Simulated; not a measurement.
# CH₂Al (quartet): correlated methods under varied settings at distance Al1–C2 = 1.504 Å

Aim: run CH₂Al (quartet) at one geometry under a spread of methods and options, and see what each costs and gives.

Program: an electronic-structure code, Gaussian basis. Level of theory: the settings change from run to run. These are calculated values, not measurements.

18 further runs of the same task are left out: 15 that didn't finish, 3 set aside as unsound or not needed.

**1. The system**

The geometry derives from a PBE0/def2-TZVP stationary point (not a proven minimum). One bond is set to the value named and the two fragments are kept rigid.

4 atoms, charge 0, spin multiplicity 4.

Atoms are counted from 1 here; the program's logs count them from 0.

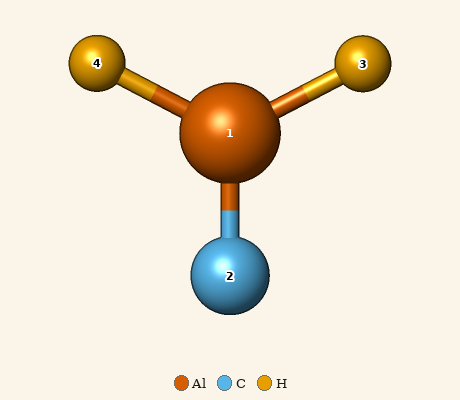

The structure; aluminium orange, carbon blue, hydrogen amber; atoms are numbered from 1 in the order of the file.

**2. CASSCF(7,5)/6-31G**

The input, in.yaml:

```yaml
crystal:
  periodic: [false, false, false]
  atoms:
    - {symbol: Al, position_ang: [0.000000, 0.000000, 0.404370]}
    - {symbol: C, position_ang: [0.000000, 0.000000, -1.099630]}
    - {symbol: H, position_ang: [0.000000, 1.398998, 1.139345]}
    - {symbol: H, position_ang: [0.000000, -1.398998, 1.139345]}
basis:
  gaussian: {orbitals: 6-31G}
magnetization: {spin_polarized: false, initial_magnetization: 3}
correlation: {active_space: {window: {electrons: 7, orbitals: 5}, states: [{multiplicity: 4, weights: [0.5, 1, 1, 0.5]}]}}
```

The run is started by

```console
$ dft run in.yaml --threads 1 --pin off --events-out ev --progress --plain --max-ram 2393MiB
```

The log of the run:

```text
Functional definition: HF
  name "HF"
  cite "Fock, Z. Phys. 61, 126 (1930) doi:10.1007/BF01340294"
  parent pbe
  exchange = exact_x
  correlation = 0
581 factors; integrals over basis functions are off by at most 8.7e-8 eV
mean field evaluation 1: about -7634.7936 eV, gradient 1.0e1 eV
mean field evaluation 2: about -7634.8016 eV, gradient 1.0e1 eV
mean field evaluation 4: about -7636.6014 eV, gradient 2.1e0 eV
mean field evaluation 8: about -7636.6555 eV, gradient 1.2e-3 eV
mean field -7636.65554716 eV, -280.6419150471 hartree, gradient 7.6e-6 eV, S^2 3.750000; 0 other end points of the search recorded, 0 dependent functions left out
reference -7636.65554716 eV, -280.6419150471 hartree; 12, 9 occupied and 14, 17 virtual orbitals, 581 factors
state -7635.24508566 eV, -280.5900815431 hartree
state -7631.31947611 eV, -280.4458180530 hartree
state -7629.78247285 eV, -280.3893342249 hartree
state -7629.12464280 eV, -280.3651594165 hartree
Total energy: -7631.09560440 eV, -280.4375909192 hartree
```

It took 0.63 s on 1 thread of Arm Neoverse N1, shared host.

From the report: 10 determinants; active occupations (of the averaged states) 1.67, 1.67, 1.50, 1.17, 1.00.

**3. CCSDT(Q) on ROHF/6-31G**

Changes to in.yaml since step 2:

```diff
@@ -8,4 +8,6 @@
 basis:
-  gaussian: {orbitals: 6-31G}
+  gaussian: {orbitals: 6-31G, fitting: {mean_field: def2-universal-jkfit}}
 magnetization: {spin_polarized: false, initial_magnetization: 3}
-correlation: {active_space: {window: {electrons: 7, orbitals: 5}, states: [{multiplicity: 4, weights: [0.5, 1, 1, 0.5]}]}}
+correlation: {method: ccsdt_q, electrons: outside_noble_gas}
+scf: {lower_state_search: full}
+output: {forces: true}
```

The command is unchanged.

The log of the run:

```text
Functional definition: HF
  name "HF"
  cite "Fock, Z. Phys. 61, 126 (1930) doi:10.1007/BF01340294"
  parent pbe
  exchange = exact_x
  correlation = 0
239 factors; integrals over basis functions are off by at most 9.4e-2 eV
mean field evaluation 1: about -7634.8021 eV, gradient 1.0e1 eV
mean field evaluation 2: about -7636.3677 eV, gradient 4.4e0 eV
mean field evaluation 4: about -7636.6467 eV, gradient 6.8e-1 eV
mean field evaluation 8: about -7634.8011 eV, gradient 1.0e1 eV
mean field evaluation 16: about -7567.3780 eV, gradient 1.6e2 eV
mean field evaluation 32: about -7624.4729 eV, gradient 3.7e1 eV
mean field evaluation 64: about -7636.6522 eV, gradient 4.2e-1 eV
mean field -7636.65466657 eV, -280.6418826860 hartree, gradient 6.2e-7 eV, S^2 3.750000; 5 other end points of the search recorded, 0 dependent functions left out
6 core orbitals not correlated: weight in the atoms' cores, before any rotation towards them, 1.000 or more for the frozen orbitals, at most 0.000 for the correlated occupied ones
reference -7636.65466657 eV, -280.6418826860 hartree; 6, 3 occupied and 14, 17 virtual orbitals, 239 factors
second order -1.64518993 eV of doubles, -0.03271389 eV of singles
cycle   1  -2.07280961 eV  change   -3.9e-1 eV  update   5.9e-2
cycle   2  -2.31321614 eV  change   -2.4e-1 eV  update   2.9e-2
cycle   3  -2.34500627 eV  change   -3.2e-2 eV  update   1.3e-2
cycle   4  -2.35288302 eV  change   -7.9e-3 eV  update   6.4e-3
cycle   5  -2.35477730 eV  change   -1.9e-3 eV  update   2.7e-3
cycle   6  -2.35517491 eV  change   -4.0e-4 eV  update   1.0e-3
cycle   7  -2.35543564 eV  change   -2.6e-4 eV  update   4.5e-4
cycle   8  -2.35554517 eV  change   -1.1e-4 eV  update   1.6e-4
cycle   9  -2.35550517 eV  change    4.0e-5 eV  update   6.9e-5
cycle  10  -2.35548956 eV  change    1.6e-5 eV  update   3.0e-5
cycle  11  -2.35549405 eV  change   -4.5e-6 eV  update   1.6e-5
cycle  12  -2.35549624 eV  change   -2.2e-6 eV  update   5.4e-6
cycle  13  -2.35549579 eV  change    4.4e-7 eV  update   2.5e-6
cycle  14  -2.35549335 eV  change    2.4e-6 eV  update   1.1e-6
cycle  15  -2.35549238 eV  change    9.7e-7 eV  update   4.8e-7
perturbative correction -0.00161697 eV, -0.0000594227 hartree
the calculation of the forces begins
Total energy: -7639.01177592 eV, -280.7285048570 hartree
Atom 0 at     0.000000     0.000000     0.404370 Å, force     0.000000     0.000000    18.400387 eV/Å
Atom 1 at     0.000000     0.000000    -1.099630 Å, force    -0.000000     0.000000   -19.381123 eV/Å
Atom 2 at     0.000000     1.398998     1.139345 Å, force    -0.000000     0.470805     0.490368 eV/Å
Atom 3 at     0.000000    -1.398998     1.139345 Å, force     0.000000    -0.470805     0.490368 eV/Å
Dipole moment:    -0.000000    -0.000000    -0.026037 e Å
```

Wall time 22 s (1 thread of Arm Neoverse N1, shared host).

From the report: correlation -2.3571 eV; T1 0.025; largest double amplitude 0.03.

**4. HF/cc-pVDZ**

The input, in.yaml:

```yaml
crystal:
  periodic: [false, false, false]
  atoms:
    - {symbol: Al, position_ang: [0.000000, 0.000000, 0.404370]}
    - {symbol: C, position_ang: [0.000000, 0.000000, -1.099630]}
    - {symbol: H, position_ang: [0.000000, 1.398998, 1.139345]}
    - {symbol: H, position_ang: [0.000000, -1.398998, 1.139345]}
basis:
  gaussian: {orbitals: cc-pVDZ}
magnetization: {spin_polarized: true, initial_magnetization: 3}
hamiltonian: {xc: hf}
output: {orbitals: {seedname: orbitals}}
```

Same command.

The log of the run:

```text
Functional definition: HF
  name "HF"
  cite "Fock, Z. Phys. 61, 126 (1930) doi:10.1007/BF01340294"
  parent pbe
  exchange = exact_x
  correlation = 0
399 factors; integrals over basis functions are off by at most 8.5e-4 eV
mean field evaluation 1: about -7636.7543 eV, gradient 9.6e0 eV
mean field evaluation 2: about -7636.7573 eV, gradient 9.6e0 eV
mean field evaluation 4: about -7638.1720 eV, gradient 1.8e0 eV
mean field evaluation 8: about -7638.2658 eV, gradient 7.0e-2 eV
mean field -7638.26584357 eV, -280.7010923487 hartree, gradient 1.5e-5 eV, S^2 3.755894; 0 other end points of the search recorded, 0 dependent functions left out
reference -7638.26584357 eV, -280.7010923487 hartree; 12, 9 occupied and 30, 33 virtual orbitals, 399 factors
Total energy: -7638.26584357 eV, -280.7010923487 hartree
```

Run time: 0.42 s. Hardware: 1 thread of Arm Neoverse N1, shared host.

From the report: ⟨S²⟩ of the determinant 3.756 (pure quartet: 3.75).

**5. MP2 on UHF/6-31G**

Changes to in.yaml since step 4:

```diff
@@ -8,5 +8,6 @@
 basis:
-  gaussian: {orbitals: cc-pVDZ}
+  gaussian: {orbitals: 6-31G}
 magnetization: {spin_polarized: true, initial_magnetization: 3}
-hamiltonian: {xc: hf}
-output: {orbitals: {seedname: orbitals}}
+correlation: {method: mp2, electrons: all}
+scf: {lower_state_search: light}
+output: {forces: true}
```

The command is unchanged.

The log of the run:

```text
Functional definition: HF
  name "HF"
  cite "Fock, Z. Phys. 61, 126 (1930) doi:10.1007/BF01340294"
  parent pbe
  exchange = exact_x
  correlation = 0
332 factors; integrals over basis functions are off by at most 1.5e-4 eV
mean field evaluation 1: about -7635.1704 eV, gradient 9.1e0 eV
mean field evaluation 2: about -7635.1788 eV, gradient 9.1e0 eV
mean field evaluation 4: about -7636.6252 eV, gradient 1.8e0 eV
mean field evaluation 8: about -7636.7113 eV, gradient 1.2e-3 eV
mean field -7636.71126843 eV, -280.6439627660 hartree, gradient 2.3e-6 eV, S^2 3.756771; 0 other end points of the search recorded, 0 dependent functions left out
reference -7636.71126843 eV, -280.6439627660 hartree; 12, 9 occupied and 14, 17 virtual orbitals, 332 factors
second order -1.76695792 eV of doubles, -0.00000000 eV of singles
the calculation of the forces begins
Total energy: -7638.47822635 eV, -280.7088972719 hartree
Atom 0 at     0.000000     0.000000     0.404370 Å, force     0.000000    -0.000000    18.582124 eV/Å
Atom 1 at     0.000000     0.000000    -1.099630 Å, force    -0.000000    -0.000000   -19.428614 eV/Å
Atom 2 at     0.000000     1.398998     1.139345 Å, force    -0.000000     0.314254     0.423245 eV/Å
Atom 3 at     0.000000    -1.398998     1.139345 Å, force     0.000000    -0.314254     0.423245 eV/Å
Dipole moment:    -0.000000     0.000000    -0.046171 e Å
```

Wall time 0.51 s (1 thread of Arm Neoverse N1, shared host).

From the report: ⟨S²⟩ of the determinant 3.757 (pure quartet: 3.75).

**6. CCSDT(Q)/B on ROHF/6-31G**

Changes to in.yaml since step 5:

```diff
@@ -9,5 +9,4 @@
   gaussian: {orbitals: 6-31G}
-magnetization: {spin_polarized: true, initial_magnetization: 3}
-correlation: {method: mp2, electrons: all}
-scf: {lower_state_search: light}
-output: {forces: true}
+magnetization: {spin_polarized: false, initial_magnetization: 3}
+hamiltonian: {pseudopotentials: {relativity: none}}
+correlation: {method: ccsdt_q_b, electrons: outside_noble_gas}
```

Same command.

The log of the run:

```text
Functional definition: HF
  name "HF"
  cite "Fock, Z. Phys. 61, 126 (1930) doi:10.1007/BF01340294"
  parent pbe
  exchange = exact_x
  correlation = 0
581 factors; integrals over basis functions are off by at most 8.7e-8 eV
mean field evaluation 1: about -7634.7936 eV, gradient 1.0e1 eV
mean field evaluation 2: about -7634.8016 eV, gradient 1.0e1 eV
mean field evaluation 4: about -7636.6014 eV, gradient 2.1e0 eV
mean field evaluation 8: about -7636.6555 eV, gradient 1.2e-3 eV
mean field evaluation 16: about -7636.6449 eV, gradient 3.0e-1 eV
mean field -7636.65554716 eV, -280.6419150471 hartree, gradient 7.6e-6 eV, S^2 3.750000; 0 other end points of the search recorded, 0 dependent functions left out
mean field evaluation 32: about -7636.3500 eV, gradient 3.9e0 eV
6 core orbitals not correlated: weight in the atoms' cores, before any rotation towards them, 1.000 or more for the frozen orbitals, at most 0.000 for the correlated occupied ones
reference -7636.65554716 eV, -280.6419150471 hartree; 6, 3 occupied and 14, 17 virtual orbitals, 581 factors
second order -1.64704740 eV of doubles, -0.03271145 eV of singles
cycle   1  -2.07300198 eV  change   -3.9e-1 eV  update   5.9e-2
cycle   2  -2.31229161 eV  change   -2.4e-1 eV  update   2.9e-2
cycle   3  -2.34419813 eV  change   -3.2e-2 eV  update   1.3e-2
cycle   4  -2.35208527 eV  change   -7.9e-3 eV  update   6.4e-3
cycle   5  -2.35399549 eV  change   -1.9e-3 eV  update   2.7e-3
cycle   6  -2.35440343 eV  change   -4.1e-4 eV  update   1.0e-3
cycle   7  -2.35466265 eV  change   -2.6e-4 eV  update   4.5e-4
cycle   8  -2.35476811 eV  change   -1.1e-4 eV  update   1.6e-4
cycle   9  -2.35472861 eV  change    3.9e-5 eV  update   6.9e-5
cycle  10  -2.35471388 eV  change    1.5e-5 eV  update   3.0e-5
cycle  11  -2.35471862 eV  change   -4.7e-6 eV  update   1.6e-5
cycle  12  -2.35472059 eV  change   -2.0e-6 eV  update   5.4e-6
cycle  13  -2.35472006 eV  change    5.3e-7 eV  update   2.5e-6
cycle  14  -2.35471761 eV  change    2.4e-6 eV  update   1.1e-6
cycle  15  -2.35471668 eV  change    9.3e-7 eV  update   4.8e-7
perturbative correction -0.00161697 eV, -0.0000594227 hartree
Total energy: -7639.01188081 eV, -280.7285087116 hartree
```

Run time: 5.5 s. Hardware: 1 thread of Arm Neoverse N1, shared host.

From the report: correlation -2.3563 eV; T1 0.025; largest double amplitude 0.03.

[end of part 1 of 2]
